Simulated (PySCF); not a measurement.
**MeSi(SMe)3: geometry, NMR shifts, electronic excitations and core binding energies**

What NMR shifts, electronic excitations and core binding energies should MeSi(SMe)3 (`CS[Si](C)(SC)SC`) show?

The runs use PySCF 2.14.0, with density-fitted response routines of our own; the level of theory stands in each step. All values are computed, except where a source is named. Atoms count from 0, in the outputs and in this text.

**The experiment to reproduce.**

From U. Herzog, Habilitationsschrift, TU Bergakademie Freiberg, 2002/2003, for a solution: 29Si shift of Si2 against TMS 34 ppm.

The results are compared with them further down.

## (1) The molecule as given

20 atoms, charge 0, multiplicity 1; geometry from: GFN2-xTB.

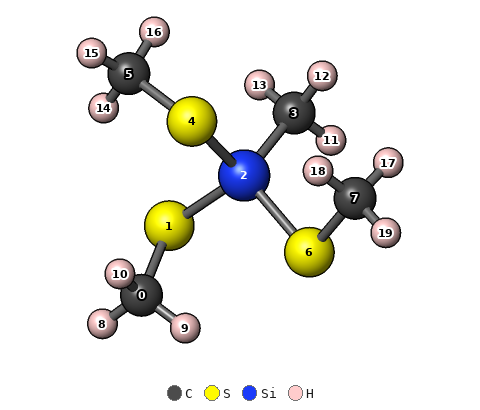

As it starts; carbon dark grey, sulfur yellow, silicon blue, hydrogen pink, atoms numbered.

## (2) Relaxing the molecule at PBE0-D3(BJ)/def2-SVP

What the job is given:

```
{"job": {"xc": "PBE0", "basis": "def2-SVP", "d3": "d3bj", "grid": 1, "kind": "geom"}, "charge": 0, "multiplicity": 1}
C     -2.512554    -1.569116     0.395745
S     -1.875893    -0.678112    -1.059195
Si     0.121191    -0.211010    -0.390526
C      1.094054     0.383095    -1.911582
S      0.039888     1.334297     1.132150
C     -1.009889     2.545294     0.273994
S      0.995272    -1.956962     0.519133
C      2.490779    -1.210509     1.230811
H     -3.536956    -1.841266     0.165801
H     -1.911118    -2.457168     0.560826
H     -2.482208    -0.917586     1.263691
H      1.368883    -0.454139    -2.546074
H      2.003861     0.899128    -1.617239
H      0.496199     1.065793    -2.507559
H     -1.879478     2.044513    -0.140767
H     -1.311999     3.275309     1.017261
H     -0.435785     3.027011    -0.510772
H      3.153599    -0.895231     0.431642
H      2.210338    -0.369704     1.856372
H      2.966377    -1.981580     1.827182
```

Log:

```text
step   0  E = -1642.52460228  max force = 0.012514
step   1  E = -1642.52904491  max force = 0.001196
step   2  E = -1642.52938414  max force = 0.000809
step   3  E = -1642.52966096  max force = 0.000813
step   4  E = -1642.52971764  max force = 0.000468
step   5  E = -1642.52976160  max force = 0.000322
step   6  E = -1642.52978323  max force = 0.000551
step   7  E = -1642.52979964  max force = 0.000604
step   8  E = -1642.52980774  max force = 0.000569
step   9  E = -1642.52982466  max force = 0.000290
step  10  E = -1642.52984350  max force = 0.000305
step  11  E = -1642.52986031  max force = 0.000334
step  12  E = -1642.52987058  max force = 0.000259
optimisation converged
```

Wall time 2.9 min (1 thread, shared host).

The steps of the relaxation:

```tsv
step	energy from step 0 (eV)	largest force component (eV/Å)
0	0.0000	0.6435
1	-0.1209	0.0615
2	-0.1301	0.0416
3	-0.1377	0.0418
4	-0.1392	0.0241
5	-0.1404	0.0166
6	-0.1410	0.0283
7	-0.1414	0.0311
8	-0.1416	0.0293
9	-0.1421	0.0149
10	-0.1426	0.0157
11	-0.1431	0.0172
12	-0.1434	0.0133
```

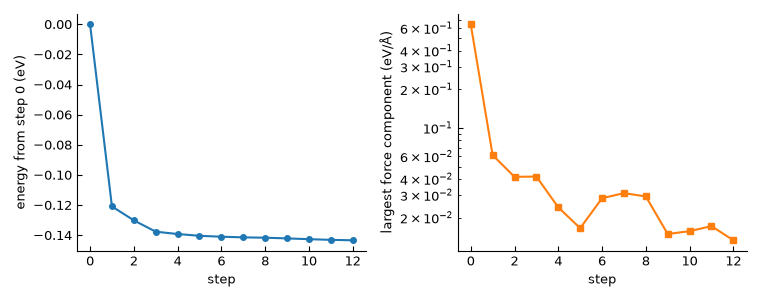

Energy and force, step by step.

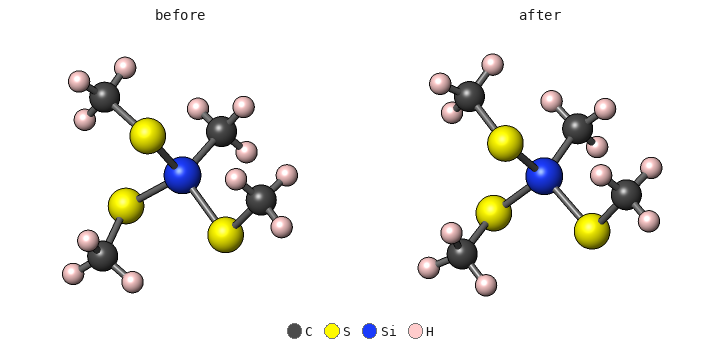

Before and after, at one scale.

Distances of close pairs at the start and the end, largest changes first:

```tsv
bond	before (Å)	after (Å)	change (Å)
Si2–C3	1.901	1.868	-0.033
S1–Si2	2.157	2.135	-0.023
Si2–S4	2.171	2.150	-0.021
Si2–S6	2.154	2.138	-0.016
C3–H13	1.086	1.101	+0.015
C3–H11	1.086	1.100	+0.015
C5–H14	1.086	1.100	+0.014
C3–H12	1.087	1.101	+0.014
```

The next job starts from the end point, and lists it.

```tsv
at the end point	value
point group (found at 0.08 Å tolerance)	C1
rotational constants (GHz, main isotopes)	1.045, 0.879, 0.678
dipole moment (D)	1.84
```

## (3) Nuclear shieldings: PBE0/pcSseg-1

What the job is given:

```
{"job": {"kind": "nmr", "xc": "PBE0", "basis": "pcSseg-1"}, "charge": 0, "multiplicity": 1}
C     -2.546444    -1.546618     0.461725
S     -1.812462    -0.980491    -1.107686
Si     0.090343    -0.299494    -0.420248
C      0.961000     0.440717    -1.897890
S     -0.136982     1.117612     1.180692
C     -0.939541     2.477007     0.269151
S      1.112685    -1.973193     0.430134
C      2.588794    -1.175222     1.146845
H     -3.621538    -1.677575     0.282227
H     -2.106283    -2.502686     0.774158
H     -2.390875    -0.792717     1.246420
H      1.061138    -0.317318    -2.689206
H      1.965411     0.786421    -1.610154
H      0.400421     1.297941    -2.300720
H     -1.752192     2.088235    -0.361854
H     -1.364656     3.158730     1.017547
H     -0.216750     3.029840    -0.346782
H      3.257465    -0.794263     0.362398
H      2.312365    -0.358981     1.827536
H      3.117686    -1.952644     1.714328
```

Method: GIAO PBE0/pcSseg-1 NMR shielding, non-relativistic, gas phase.

Log:

```text
coarse grid: 18280 points
cycle   1  E = -1642.8976400179  dE =  4.805e-01  |g| = 4.208e-01  |ddm| = 4.074e+00
cycle   2  E = -1642.9011303165  dE = -3.490e-03  |g| = 4.237e-01  |ddm| = 9.607e-01
cycle   3  E = -1642.9462833702  dE = -4.515e-02  |g| = 5.640e-02  |ddm| = 5.079e-01
cycle   4  E = -1642.9470737880  dE = -7.904e-04  |g| = 2.427e-02  |ddm| = 1.123e-01
cycle   5  E = -1642.9472396392  dE = -1.659e-04  |g| = 5.415e-03  |ddm| = 3.934e-02
cycle   6  E = -1642.9472466502  dE = -7.011e-06  |g| = 2.005e-03  |ddm| = 7.532e-03
final grid: 156464 points
cycle   7  E = -1643.0005112478  dE = -2.621e-05  |g| = 1.206e-02  |ddm| = 3.518e-02
cycle   8  E = -1643.0004881951  dE =  2.305e-05  |g| = 1.523e-02  |ddm| = 2.655e-02
cycle   9  E = -1643.0005469438  dE = -5.875e-05  |g| = 6.319e-04  |ddm| = 1.558e-02
cycle  10  E = -1643.0005470499  dE = -1.061e-07  |g| = 1.793e-04  |ddm| = 1.047e-03
cycle  11  E = -1643.0005470578  dE = -7.923e-09  |g| = 6.395e-05  |ddm| = 2.593e-04
cycle  12  E = -1643.0005470589  dE = -1.038e-09  |g| = 1.376e-05  |ddm| = 8.017e-05
cycle  13  E = -1643.0005470589  dE = -4.911e-11  |g| = 3.750e-06  |ddm| = 2.071e-05
converged SCF energy = -1643.0005470589

GIAO shielding tensors (ppm)
atom      isotropic    diamagn.    paramagn.     s11        s22        s33       span
  0 C      170.252     250.771     -80.520    159.728    161.847    189.180     29.452
  1 S      674.387    1059.796    -385.409    586.078    603.181    833.903    247.826
  2 Si     298.936     880.396    -581.460    258.030    299.998    338.780     80.750
  3 C      183.091     256.638     -73.548    173.063    183.007    193.202     20.139
  4 S      680.146    1060.854    -380.708    575.710    624.940    839.788    264.078
  5 C      171.613     251.162     -79.548    159.861    164.656    190.322     30.461
  6 S      657.187    1060.045    -402.859    557.577    638.501    775.481    217.904
  7 C      170.294     250.646     -80.352    157.550    164.821    188.511     30.961
  8 H       29.464      28.319       1.145     23.460     25.990     38.942     15.482
  9 H       29.149      30.002      -0.852     22.989     27.672     36.788     13.798
 10 H       28.895      30.966      -2.071     22.513     30.112     34.060     11.547
 11 H       30.863      30.163       0.700     26.341     28.110     38.137     11.796
 12 H       30.756      31.528      -0.772     26.259     28.724     37.286     11.027
 13 H       30.676      31.611      -0.935     25.647     29.703     36.677     11.030
 14 H       29.127      30.763      -1.636     22.892     29.540     34.949     12.057
 15 H       29.437      28.832       0.605     23.525     26.024     38.764     15.239
 16 H       29.562      30.490      -0.928     23.665     27.363     37.657     13.992
 17 H       29.339      30.047      -0.708     23.685     27.455     36.877     13.192
 18 H       29.189      31.085      -1.896     22.112     30.325     35.131     13.019
 19 H       29.395      28.221       1.174     23.414     26.067     38.703     15.289
```

Wall time 35 s (1 thread, shared host).

The references, computed at this level on geometries of the same kind, shield at (ppm): 1H TMS 31.27, 13C TMS 184.4, 29Si TMS 352.0, 33S CS2 496. Their shielding less the atom's gives the shift. The references are single molecules in the gas phase. Atoms listed in one row are averaged.

```tsv
atoms	environment	σ (ppm)	δ (ppm)	δ scaled to CDCl3	measured
C0, C5, C7	methyl carbon bonded to S	170.7	13.7	9.2	–
C3	methyl carbon bonded to Si	183.1	1.3	0.8	–
H8, H9, H10, H14, H15 and 4 more	hydrogen on a methyl carbon bonded to S	29.28	1.98	2.10	–
H11, H12, H13	hydrogen on a methyl carbon bonded to Si	30.76	0.50	0.69	–
S1, S4, S6	sulfur bonded to C, Si	671	-175	–	–
Si2	silicon bonded to C, 3 S	298.9	53.1	–	34.0
```

The scaled column applies a straight-line fit of computed shieldings to shifts measured in CDCl3, with any fitted terms for Cl, Br or S neighbours (root-mean-square error 0.21 ppm for H, 2.0 ppm for C).

Sources of the measured values: solution; U. Herzog, Habilitationsschrift, TU Bergakademie Freiberg, 2002/2003, against TMS.

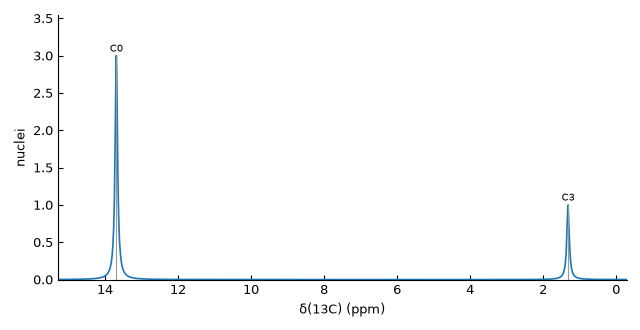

13C lines at the computed shifts, without couplings. Lines are broadened to a width of 0.08 ppm (Lorentzian).

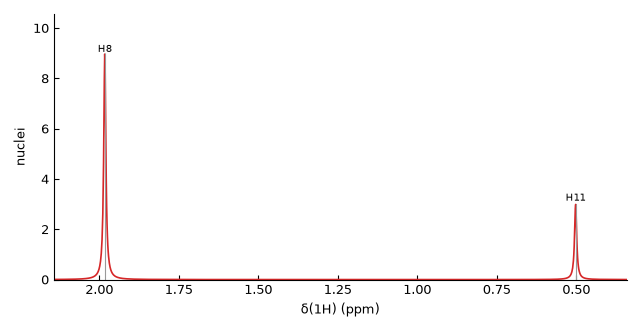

1H lines at the computed shifts, without couplings. Lines are broadened to a width of 0.01 ppm (Lorentzian).

The run also stored atomic charges by several schemes (e):

```tsv
atoms	Mulliken	IAO	Hirshfeld	ESP fit
C0, C5, C7	-0.41	-0.49	-0.12	-0.22
S1, S4, S6	-0.27	-0.18	-0.09	-0.25
Si2	0.69	0.80	0.30	0.55
C3	-0.60	-0.72	-0.21	-0.85
```

Hirshfeld charges:

C0 -0.12; S1 -0.09; Si2 0.30; C3 -0.21; S4 -0.08; C5 -0.12; S6 -0.09; C7 -0.12; H8 0.05; H9 0.04; H10 0.03; H11 0.05; H12 0.05; H13 0.05; H14 0.04; H15 0.05; H16 0.04; H17 0.04; H18 0.04; H19 0.05

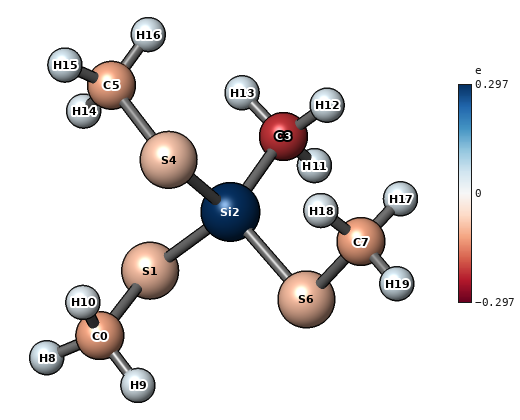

Hirshfeld charges, as colours on the atoms.

Mayer bond orders: C0–S1 0.99, S1–Si2 1.03, Si2–C3 0.96, Si2–S4 0.99, S4–C5 0.98, Si2–S6 1.00, S6–C7 0.99.

## (4) Ultraviolet spectrum: PBE0/def2-SVPD

Same as in step 3 but for these lines:

```diff
@@ -1,2 +1,2 @@
-{"job": {"kind": "nmr", "xc": "PBE0", "basis": "pcSseg-1"}, "charge": 0, "multiplicity": 1}
+{"job": {"kind": "uv", "xc": "PBE0", "basis": "def2-SVPD", "ip": true}, "charge": 0, "multiplicity": 1}
 C     -2.546444    -1.546618     0.461725
```

Level: TDDFT PBE0/def2-SVPD, vertical, gas phase, core orbitals frozen in the response.

Log:

```text
coarse grid: 18280 points
cycle   1  E = -1642.3257897809  dE =  4.171e-01  |g| = 3.878e-01  |ddm| = 6.250e+00
cycle   2  E = -1642.3313735639  dE = -5.584e-03  |g| = 3.766e-01  |ddm| = 1.375e+00
cycle   3  E = -1642.3696002934  dE = -3.823e-02  |g| = 5.221e-02  |ddm| = 6.886e-01
cycle   4  E = -1642.3702943869  dE = -6.941e-04  |g| = 2.408e-02  |ddm| = 1.542e-01
cycle   5  E = -1642.3704753769  dE = -1.810e-04  |g| = 5.925e-03  |ddm| = 5.559e-02
cycle   6  E = -1642.3704850201  dE = -9.643e-06  |g| = 1.394e-03  |ddm| = 1.156e-02
final grid: 156464 points
cycle   7  E = -1642.5348983087  dE = -3.171e-05  |g| = 1.180e-02  |ddm| = 1.482e-01
cycle   8  E = -1642.5348742111  dE =  2.410e-05  |g| = 1.496e-02  |ddm| = 3.918e-02
cycle   9  E = -1642.5349354672  dE = -6.126e-05  |g| = 7.858e-04  |ddm| = 2.256e-02
cycle  10  E = -1642.5349356534  dE = -1.862e-07  |g| = 1.959e-04  |ddm| = 2.314e-03
cycle  11  E = -1642.5349356636  dE = -1.021e-08  |g| = 7.431e-05  |ddm| = 5.042e-04
cycle  12  E = -1642.5349356651  dE = -1.558e-09  |g| = 1.782e-05  |ddm| = 1.683e-04
cycle  13  E = -1642.5349356652  dE = -9.004e-11  |g| = 5.241e-06  |ddm| = 4.456e-05
converged SCF energy = -1642.5349356652

Static polarisability (au): isotropic 139.691, principal 126.306 141.428 151.340

Singlet excitations
state   eV       nm        f      main configurations
  1   5.5289    224.2   0.00358   H->L 0.51, H-1->L+1 0.18, H-1->L 0.16
  2   5.5775    222.3   0.02021   H-1->L 0.47, H->L 0.17, H->L+1 0.13
  3   5.6489    219.5   0.00470   H-2->L 0.45, H->L+2 0.22, H-1->L+1 0.12
  4   5.9400    208.7   0.00817   H->L+1 0.67, H-1->L 0.16
  5   6.0117    206.2   0.02083   H-1->L+1 0.35, H-2->L 0.24, H-1->L+2 0.19
  6   6.0831    203.8   0.01679   H->L+2 0.55, H-2->L 0.19
  7   6.1387    202.0   0.01040   H-2->L+1 0.56, H-1->L 0.12, H-2->L+2 0.09
  8   6.2040    199.8   0.00389   H-1->L+2 0.45, H-1->L+3 0.15, H-2->L+2 0.12
  9   6.3755    194.5   0.03164   H-2->L+2 0.38, H-2->L+1 0.19, H-1->L+3 0.10
 10   6.4162    193.2   0.01939   H->L+3 0.42, H-1->L+3 0.24, H-1->L+2 0.11

Triplet excitations (Tamm-Dancoff, eV): 5.1396 5.1668 5.2782 5.5986
Vertical ionisation energy (delta-SCF) = 8.4540 eV
```

Run time: 6 min. Hardware: 1 thread, shared host.

The orbitals next to the gap, with their largest atomic shares:

```tsv
orbital	eV	atoms
HOMO−3	-8.38	S1 35 %, S4 28 %, Si2 11 %
HOMO−2	-7.08	S4 34 %, S1 25 %, S6 11 %
HOMO−1	-6.90	S6 42 %, S1 29 %, Si2 7 %
HOMO	-6.84	S4 40 %, S6 20 %, S1 19 %
LUMO	-0.01	S4 19 %, S1 18 %, S6 17 %
LUMO+1	0.19	S6 22 %, S4 20 %, S1 12 %
LUMO+2	0.25	S1 19 %, S4 18 %, C5 8 %
```

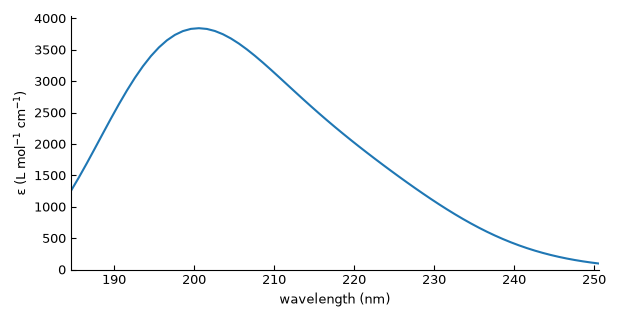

Absorption spectrum: each of the 10 states is a Gaussian band of 0.4 eV half-width at 1/e. Beyond the last state computed it falls off for lack of states.

Ground-state properties from the same run:

```tsv
property	computed
dipole moment (D)	1.81
polarisability (Å³)	20.70
HOMO–LUMO gap (eV)	6.83
−ε(HOMO) (eV)	6.84
```

## (5) NMR shieldings: CAM-B3LYP/pcSseg-1

Same as in step 4 but for these lines:

```diff
@@ -1,2 +1,2 @@
-{"job": {"kind": "uv", "xc": "PBE0", "basis": "def2-SVPD", "ip": true}, "charge": 0, "multiplicity": 1}
+{"job": {"kind": "nmr", "xc": "CAM-B3LYP", "basis": "pcSseg-1", "pop": false}, "charge": 0, "multiplicity": 1}
 C     -2.546444    -1.546618     0.461725
```

With the program's defaults for keys left out, this is: GIAO CAM-B3LYP/pcSseg-1 NMR shielding, non-relativistic, gas phase.

Log:

```text
coarse grid: 18280 points
cycle   1  E = -1643.5601361894  dE =  6.070e-01  |g| = 4.122e-01  |ddm| = 3.989e+00
cycle   2  E = -1643.5868605721  dE = -2.672e-02  |g| = 3.358e-01  |ddm| = 9.863e-01
cycle   3  E = -1643.6137799508  dE = -2.692e-02  |g| = 4.246e-02  |ddm| = 4.507e-01
cycle   4  E = -1643.6142274359  dE = -4.475e-04  |g| = 1.557e-02  |ddm| = 7.121e-02
cycle   5  E = -1643.6142993581  dE = -7.192e-05  |g| = 5.462e-03  |ddm| = 2.932e-02
cycle   6  E = -1643.6143078370  dE = -8.479e-06  |g| = 1.332e-03  |ddm| = 7.664e-03
final grid: 156464 points
cycle   7  E = -1643.6724286880  dE = -2.272e-05  |g| = 3.878e-03  |ddm| = 1.377e-02
cycle   8  E = -1643.6724292408  dE = -5.528e-07  |g| = 3.581e-03  |ddm| = 5.890e-03
cycle   9  E = -1643.6724323879  dE = -3.147e-06  |g| = 2.804e-04  |ddm| = 2.883e-03
cycle  10  E = -1643.6724324047  dE = -1.675e-08  |g| = 9.221e-05  |ddm| = 4.494e-04
cycle  11  E = -1643.6724324069  dE = -2.190e-09  |g| = 2.600e-05  |ddm| = 1.645e-04
cycle  12  E = -1643.6724324071  dE = -1.878e-10  |g| = 7.239e-06  |ddm| = 3.807e-05
converged SCF energy = -1643.6724324071

GIAO shielding tensors (ppm)
atom      isotropic    diamagn.    paramagn.     s11        s22        s33       span
  0 C      169.398     249.695     -80.297    159.051    161.882    187.260     28.209
  1 S      667.425    1060.235    -392.809    575.510    590.559    836.208    260.698
  2 Si     286.868     880.578    -593.710    244.956    288.011    327.637     82.680
  3 C      181.600     255.947     -74.347    171.649    181.614    191.536     19.887
  4 S      672.132    1061.420    -389.288    564.909    610.669    840.819    275.910
  5 C      170.822     250.110     -79.289    159.808    164.276    188.380     28.571
  6 S      649.292    1060.445    -411.153    546.525    623.416    777.934    231.408
  7 C      169.513     249.516     -80.002    157.219    164.642    186.679     29.460
  8 H       29.578      28.301       1.277     23.577     26.185     38.971     15.394
  9 H       29.259      30.119      -0.861     23.157     27.834     36.785     13.627
 10 H       29.010      31.227      -2.217     22.610     30.285     34.135     11.525
 11 H       30.959      30.220       0.739     26.508     28.250     38.120     11.612
 12 H       30.853      31.731      -0.878     26.424     28.852     37.285     10.861
 13 H       30.787      31.811      -1.024     25.828     29.849     36.684     10.855
 14 H       29.246      31.004      -1.758     23.013     29.711     35.012     11.999
 15 H       29.545      28.875       0.670     23.647     26.209     38.779     15.132
 16 H       29.654      30.680      -1.027     23.798     27.534     37.628     13.830
 17 H       29.455      30.184      -0.728     23.832     27.633     36.901     13.069
 18 H       29.311      31.314      -2.004     22.269     30.500     35.163     12.894
 19 H       29.518      28.194       1.324     23.542     26.266     38.746     15.204
```

It took 47 s on 1 thread, shared host.

This run: δ C0 12.5, C3 0.8, S1 -176, Si2 56.5, H8 1.93, H11 0.46 ppm (means over like atoms).

[end of part 1 of 2]
